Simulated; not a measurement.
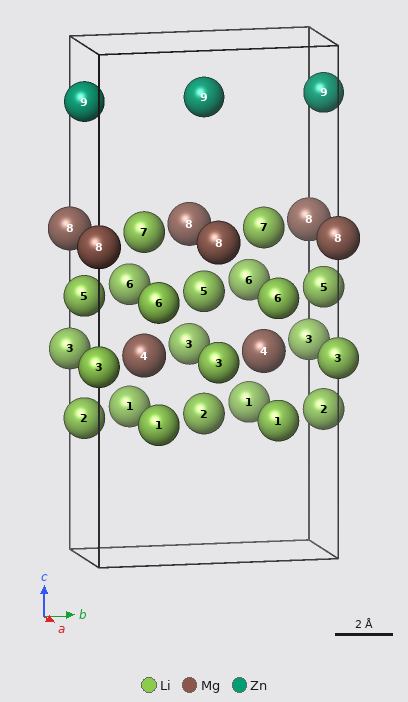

The input geometry (spheres-only view of the 1 × 2 repeat of the cell, with the vacuum cut short, seen slightly off an axis; atoms are numbered from 1 in the order of the input).

# Single-point calculation, with input and output: Li$_{6}$Mg$_{2}$Zn

The run: single-point calculation of Li$_{6}$Mg$_{2}$Zn (slab, 9 atoms in the cell). Method and program: DFT PBE, scalar-relativistic, plane waves, PAW, no spin polarisation.

The structure derives from a Materials Project entry. It belongs to a series of runs on one base structure; here: Zn lifted by +3.00 A from its best place. Figures and captions count atoms from 1; the log counts them from 0 in places.

### Output
```
Engine: dft, x86_64-unknown-linux-gnu
Pseudopotentials: kind: paw
Pseudopotential: Li, paw, valence charge 3, recommended cutoff 420 eV (normal), Li.paw
Pseudopotential: Mg, paw, valence charge 10, recommended cutoff 420 eV (normal), Mg.paw
Pseudopotential: Zn, paw, valence charge 12, recommended cutoff 420 eV (normal), Zn.paw
Functional definition: PBE
  parameter kappa = 0.804
  parameter beta = 0.06672455060314922
  exchange = pbe_x(kappa = kappa, mu = beta*pi^2/3)
  correlation = pbe_c(beta = beta)
Crystal: 9 atoms, lattice volume = 477.547 Å³
Basis set: ecut = 420 eV, 9317 PW (Γ), exchange–correlation on 60×60×360 points (8 copies of the dense FFT grid, shifted against one another)
Bands: 34, of which v1, the nominal top of the filled ones, is band 25 counted from 1 (24 counted from 0)
Symmetry: 4 space group operations
Space group: Pmm2 (ITA 25), of the structure as read, at distance tolerance 7.8e-5 Å
k-points: 16 of 49
Non-local potential: Li, projectors of the file, l = 0: 3, l = 1: 2, l = 2: 1
Non-local potential: Mg, projectors of the file, l = 0: 3, l = 1: 2, l = 2: 1
Non-local potential: Zn, projectors of the file, l = 0: 2, l = 1: 2, l = 2: 3, l = 3: 1
PAW form: soft (Blöchl's): semilocal exchange-correlation on the pseudo side does not see the compensation charge
PAW one-centre angular grid: Li, 110 points (default); XC on 64 Gauss nodes
PAW one-centre angular grid: Mg, 110 points (default); XC on 64 Gauss nodes
PAW one-centre angular grid: Zn, 590 points (default); XC on 64 Gauss nodes
Initial density: superposition of atomic densities (neutral atoms: chi_scale 0, normalization atom), corrected by the library's trained network
Initial wavefunctions: pseudopotential atomic-orbital guess
Functional: x = pbe(κ = 0.804, μ = 0.2195149727645171), c = pbe(β = 0.06672455060314922)
SCF iter   1: F=—  HF=-8392.719361 eV  |F-HF|=—  |Δ(HF+E_count)|=         —  Δρ=1.38e-3  dr2=3.58e-1  ethr=1.77e-3  p=-0.017 e·Å  D=-6.34e-3 V/Å  ΔV_dip=0.16 eV  dr2_dipole=1.11e-1  V_vac-E_F(+/−)=3.12/2.96 eV  ⟨swp⟩=10.7  Hψ=2994  notcnv=0
efield: sawtooth ramp at fractional position 0.0357 (placed from the atoms, in the widest stretch of the axis that holds none; the zero of the levels goes with the place), width 0.0400; the density the first Hamiltonian is built on has a dipole p = -0.017 e·Å; the dipole correction subtracts the counter field D = -6.34e-3 V/Å, which shifts the + side's vacuum level by +0.16 eV against the − side's; the planar-averaged density in the ramp window peaks in size at 4.5e-5 e/Å³
preconditioner: auto → LDOS  [insulator: Δε(μ)=0.197 eV  Ē_g=6.110 eV  σ=0.100 eV  W_gap=0.83  n_scr=50 (ndim 8)  ℏωp=8.0 eV  f_vac=0.456  D(μ)=2.32/eV (n_scr^D=6)  ε∞_Penn≈2.7  β→1.0]
SCF iter   2: F=—  HF=-8392.709973 eV  |F-HF|=—  |Δ(HF+E_count)|=   9.39e-3  Δρ=1.15e-3  dr2=1.17e-1  ethr=7.16e-4  p=-0.054 e·Å  D=-2.06e-2 V/Å  ΔV_dip=0.52 eV  dr2_dipole=3.43e-2  V_vac-E_F(+/−)=3.77/3.25 eV  ⟨swp⟩=2.2  Hψ=750  notcnv=0  defer=37
SCF iter   3: F=—  HF=-8392.701641 eV  |F-HF|=—  |Δ(HF+E_count)|=   8.33e-3  Δρ=5.52e-4  dr2=1.79e-3  ethr=2.34e-4  p=-0.034 e·Å  D=-1.31e-2 V/Å  ΔV_dip=0.33 eV  dr2_dipole=3.66e-4  V_vac-E_F(+/−)=3.51/3.17 eV  ⟨swp⟩=1.6  Hψ=597  notcnv=0  defer=30
SCF iter   4: F=—  HF=-8392.701569 eV  |F-HF|=—  |Δ(HF+E_count)|=   7.16e-5  Δρ=4.90e-4  dr2=9.35e-4  ethr=3.59e-6  p=-0.040 e·Å  D=-1.52e-2 V/Å  ΔV_dip=0.39 eV  dr2_dipole=9.57e-6  V_vac-E_F(+/−)=3.56/3.18 eV  ⟨swp⟩=2.0  Hψ=764  notcnv=0  defer=19
SCF iter   5: F=—  HF=-8392.701228 eV  |F-HF|=—  |Δ(HF+E_count)|=   3.42e-4  Δρ=1.57e-4  dr2=1.55e-4  ethr=1.87e-6  p=-0.038 e·Å  D=-1.46e-2 V/Å  ΔV_dip=0.37 eV  dr2_dipole=5.63e-6  V_vac-E_F(+/−)=3.55/3.18 eV  ⟨swp⟩=2.0  Hψ=630  notcnv=0  defer=19
SCF iter   6: F=—  HF=-8392.701196 eV  |F-HF|=—  |Δ(HF+E_count)|=   3.15e-5  Δρ=6.50e-5  dr2=2.39e-5  ethr=3.11e-7  p=-0.036 e·Å  D=-1.38e-2 V/Å  ΔV_dip=0.35 eV  dr2_dipole=1.63e-6  V_vac-E_F(+/−)=3.54/3.19 eV  ⟨swp⟩=2.0  Hψ=651  notcnv=0  defer=19
SCF iter   7: F=—  HF=-8392.701125 eV  |F-HF|=—  |Δ(HF+E_count)|=   7.12e-5  Δρ=1.31e-5  dr2=2.66e-6  ethr=4.78e-8  p=-0.037 e·Å  D=-1.40e-2 V/Å  ΔV_dip=0.36 eV  dr2_dipole=4.91e-7  V_vac-E_F(+/−)=3.55/3.19 eV  ⟨swp⟩=2.0  Hψ=657  notcnv=0  defer=19
SCF iter   8: F=—  HF=-8392.701125 eV  |F-HF|=—  |Δ(HF+E_count)|=   5.72e-7  Δρ=3.43e-6  dr2=2.13e-7  ethr=5.32e-9  p=-0.037 e·Å  D=-1.40e-2 V/Å  ΔV_dip=0.36 eV  dr2_dipole=7.76e-8  V_vac-E_F(+/−)=3.55/3.19 eV  ⟨swp⟩=2.0  Hψ=635  notcnv=0  defer=19
SCF iter   9: F=-8392.701126 eV  HF=-8392.701126 eV  |F-HF|=3.41e-9  |Δ(HF+E_count)|=   1.27e-7  Δρ=8.18e-7  dr2=8.41e-9  ethr=2.00e-10  p=-0.037 e·Å  D=-1.39e-2 V/Å  ΔV_dip=0.35 eV  dr2_dipole=1.23e-9  V_vac-E_F(+/−)=3.55/3.19 eV  ⟨swp⟩=20.0  Hψ=3767  notcnv=0
SCF 1 converged in 9 iterations: F = -8392.701126 eV  dr2 = 8.41e-9
  greatest PAW one-centre occupation: 1.000 electrons in one spin orbital (limit 2), on the Mg atom at site 3 (counted from 0), in its partial waves of l = 0
WARN: The output density's exchange-correlation potential varies sharply where the density is thin. Do not read a vacuum level from v_tot or v_xc, or from such a field of the output density. On a cell that repeats whose density bears no net charge and no dipole along the vacuum's axis use v_es (v_loc + v_h of the components); under efield.dipole_correction with no amplitude use v_es + v_field, which holds any external_charges[].barrier, or the levels of the report's work_function block, which leave it out; under a non-zero efield.amplitude the vacuum is tilted and has no level; on a cell that repeats and bears such a dipole with no correction it is tilted too, and efield.dipole_correction with no amplitude gives each side of its ramp a level where efield: is served; in a cell that repeats whose density bears a net charge (total_charge, or a fill off its count) it is curved and has none; of a slab under crystal.periodic whose density bears no net charge use v_es, which has a level on each side, short of where the two are joined; of another it falls or rises all the way out and has none; of a slab beside external_charges read slab_vacuum_level instead, which it has where they leave it neutral. The grid or the basis barely resolves most such structure, and the values can differ between equally converged runs; as a rule a tighter scf.convergence.dr2_threshold does not remove it. Where the density itself ripples (under the LDA too) a higher basis.ecutwfc lessens it. The files hold the spikes' plane waves up to the density's cutoff. Files: v_tot_of_output_density and the like, and their columns of v_z.tsv (output.write_potential); v_xc_of_output_density and the like, and their columns of v_comp_z.tsv (output.write_potential_components). Measured: with its Gaussian average of σ = 0.25 Å subtracted twice, the exchange-correlation potential is over 0.1 eV at 2902 of the grid points where the equally averaged density (valence and model cores) is under 1e-3 e/Å³, and 1.26 eV at the most among them, at an averaged density of 2.3e-7 e/Å³. The input density's (outcome.potential() and, of a run that writes arrays, v_tot and v_xc) is over 0.1 eV, so measured, at 116 points of its own thin density, 0.328 eV at the most. See output.write_potential in the manual, Limitations
SCF converged after 9 iterations
Free energy (F): -8392.701126 eV
Harris-Foulkes:  -8392.701126 eV  (|F-HF|=3.41e-9)
Internal energy: -8392.688014 eV  (E = F + TS)
E sigma→0 (E₀):  -8392.694570 eV
Entropy (-TS):   -0.013112 eV (-1.457 meV/atom)
Fermi energy:    -0.834217 eV
Dipole field:    D = -0.013978 V/Å  (p = -0.036890 e·Å, saw-weighted, corrected)
Work function:   Φ+ = 3.5472 eV   Φ− = 3.1914 eV
Levels:          The Fermi level and band energies are counted from a zero that moves with the ramp; work functions are not
--- Per-component energies (eV) ---
  E_band       = -1510.873781
  E_kinetic    = 403.306278
  E_local      = -18800.167082  (includes V_loc(G=0)·N_el)
  E_nonlocal   = 605.225287
  E_hartree    = 8502.684462
  E_xc         = -250.107456
  E_vxc        = -196.724463  (∫ρ·V_xc dr)
  E_paw        = -2537.756938  (= ΣΔE_a)
  E_vpaw       = -527.760581  (= ΣTr[D̂ρ^β])
  E_aug_tail   = -0.000292  (compensation charges beyond the density's cutoff)
  E_efield     = 0.000258  (sawtooth field / dipole correction)
  E_vefield    = -0.121020  (∫n·V_field dr)
  E_ewald      = 3684.127468
  E_smearing   = -0.013112  (= −TS)
  E_closure    = -0.000000  (closes the sum)
  Σ components = -8392.701126   (vs F -8392.701126, Δ=0.00e0)
--- Forces (eV/Å), atoms counted from 1 ---
  atom   1  Li     0.00000000     0.00000000    -0.01505698
  atom   2  Li     0.00000000     0.00000000    -0.01489144
  atom   3  Li     0.00000000     0.00000000    -0.00799889
  atom   4  Mg     0.00000000     0.00000000     0.03491559
  atom   5  Li     0.00000000     0.00000000    -0.00304440
  atom   6  Li     0.00000000     0.00000000    -0.00146776
  atom   7  Li     0.00000000     0.00000000     0.02818301
  atom   8  Mg     0.00000000     0.00000000     0.02255344
  atom   9  Zn     0.00000000     0.00000000    -0.04316826
  max |Σ_I F_I| component: 2.43e-5 eV/Å
--- Stress (GPa, compression-positive) ---
       -0.331977       0.000000       0.000000
        0.000000      -0.331495       0.000000
        0.000000       0.000000      -0.040157
  P = ⅓ Tr σ = -0.2345 GPa (-2.345 kbar)
--- Band table (eV; the first three rows and the last of 16) ---
  k-point 0: bands = ["-77.1498", "-76.8194", "-47.8552", "-47.8437", "-47.6593", "-47.2556", "-47.2306", "-47.2192", "-43.9329", "-43.8927", "-43.8927", "-43.5775", "-43.5775", "-43.5667", "-7.5124", "-7.4977", "-7.4809", "-7.4808", "-7.4745", "-5.3418", "-4.6387", "-4.0566", "-2.7334", "-1.2551", "-0.2308", "0.5426", "0.5426", "1.0057", "1.4527", "1.4528", "2.1638", "2.7016", "2.7564", "2.8987"]
  k-point 1: bands = ["-77.1498", "-76.8194", "-47.8547", "-47.8442", "-47.6593", "-47.2555", "-47.2301", "-47.2198", "-43.9329", "-43.8927", "-43.8927", "-43.5776", "-43.5775", "-43.5667", "-7.5084", "-7.4951", "-7.4834", "-7.4806", "-7.4764", "-5.2097", "-4.5071", "-3.9438", "-2.6090", "-1.1246", "-0.4049", "-0.0768", "0.4045", "0.6988", "1.1399", "1.6083", "1.8149", "2.3161", "2.6160", "2.7655"]
  k-point 2: bands = ["-77.1498", "-76.8194", "-47.8530", "-47.8458", "-47.6593", "-47.2554", "-47.2285", "-47.2214", "-43.9329", "-43.8928", "-43.8927", "-43.5777", "-43.5775", "-43.5667", "-7.5037", "-7.4889", "-7.4851", "-7.4808", "-7.4801", "-4.8201", "-4.1317", "-3.6419", "-2.2626", "-1.7313", "-1.0334", "-0.6506", "0.3583", "0.5175", "1.1672", "1.2388", "1.5560", "2.0072", "2.0746", "2.7677"]
  k-point 15: bands = ["-77.1498", "-76.8194", "-47.8497", "-47.8489", "-47.6592", "-47.2550", "-47.2256", "-47.2246", "-43.9329", "-43.8930", "-43.8929", "-43.5778", "-43.5778", "-43.5667", "-7.4981", "-7.4915", "-7.4914", "-7.4791", "-7.4634", "-3.0326", "-2.6706", "-2.5685", "-1.7536", "-1.7201", "-1.3231", "-1.2712", "-0.9841", "-0.8059", "0.2584", "1.0611", "1.1950", "1.2559", "1.7392", "1.8897"]
```

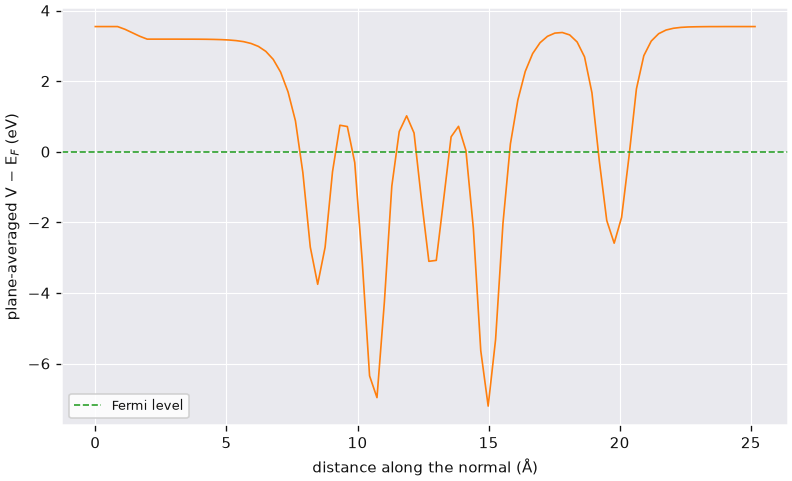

Plane average of the electrostatic potential energy of an electron across the cell, from the Fermi level. The vacuum level lies 3.55 eV above the Fermi level on the upper side and 3.19 eV on the lower.

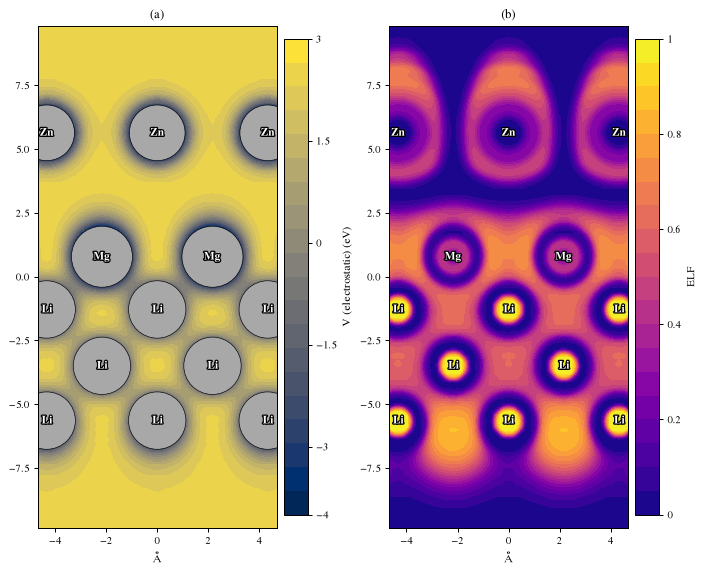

(a) electrostatic potential (local pseudopotential plus Hartree) felt by an electron; (b) ELF on the (010) plane of the calculation cell, a cut from vacuum to vacuum. Grey discs, where drawn, cover atomic cores. The plane passes through Li, Mg and Zn nuclei. Li–Mg (2.99 Å): the ELF is about 0.60 at the midpoint; no localised pair between them. Li–Li (3.05 Å): the ELF is about 0.50 at the midpoint; no shared electron pair. Li–Li (3.09 Å): the ELF is about 0.50 at the midpoint (no localised pair between them). The strong features right at Li lie inside the PAW spheres (semicore, d or f shells) and say nothing about bonding. In a PAW calculation such maps are meaningful between the atoms, not at the nuclei.

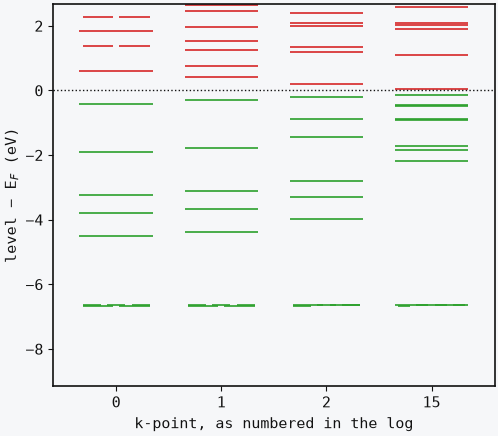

Kohn–Sham levels near the Fermi level (dotted) at the few k-points that the log prints; levels within 0.02 eV of each other stand side by side. The system is metallic on the full mesh.

This output came from the following input.

### The input
```yaml
crystal:
  lattice:
    - [4.332356406, 0.0, 0.0]
    - [0.0, 4.332356406, 0.0]
    - [0.0, 0.0, 25.4429452473]
  atoms:
    - { symbol: Li, position: [0.0, 0.5, 0.3340808196] }
    - { symbol: Li, position: [0.5, 0.0, 0.3340808196] }
    - { symbol: Li, position: [0.0, 0.0, 0.4184911893] }
    - { symbol: Mg, position: [0.5, 0.5, 0.4184911893] }
    - { symbol: Li, position: [0.5, 0.0, 0.5052860969] }
    - { symbol: Li, position: [0.0, 0.5, 0.5052860969] }
    - { symbol: Li, position: [0.5, 0.5, 0.5914232996] }
    - { symbol: Mg, position: [0.0, 0.0, 0.5865526359] }
    - { symbol: Zn, position: [0.5, 1.0, 0.7773916283] }
basis:
  ecutwfc: 420
kpoints:
  mp_grid: { grid: [7, 7, 1] }
hamiltonian:
  xc: pbe
scf:
  occupations: { method: gaussian, width: 0.1 }
output:
  forces: true
  stress: true
  eigenvalues: true
  write_density: true
  write_potential: true
  elf: true
  volumetric_format: npy
efield:
  axis: 3
  dipole_correction: true
  ramp_width: 0.04
```

Run as:
```bash
dft run input.yaml --threads 1 --pin off --max-ram 3072MiB --backend cpu --events-out ev --progress --plain --runs-dir out
```

### Results in brief

```tsv
quantity	value
outcome	converged
electrons treated	50
free energy	−8392.7011 eV
work function, top face	3.55 eV
work function, bottom face	3.19 eV
Fermi energy	−0.834 eV
gap on the k-point mesh	none (metallic)
work function (upper face)	3.55 eV
largest force (length of the vector)	0.043 eV/Å
hardware	1 thread of an x86-64 CPU, shared host
wall time	16 s
peak memory	0.65 GiB
```

### Notes

Warnings of the run: the exchange-correlation potential is rough where the density is thin.
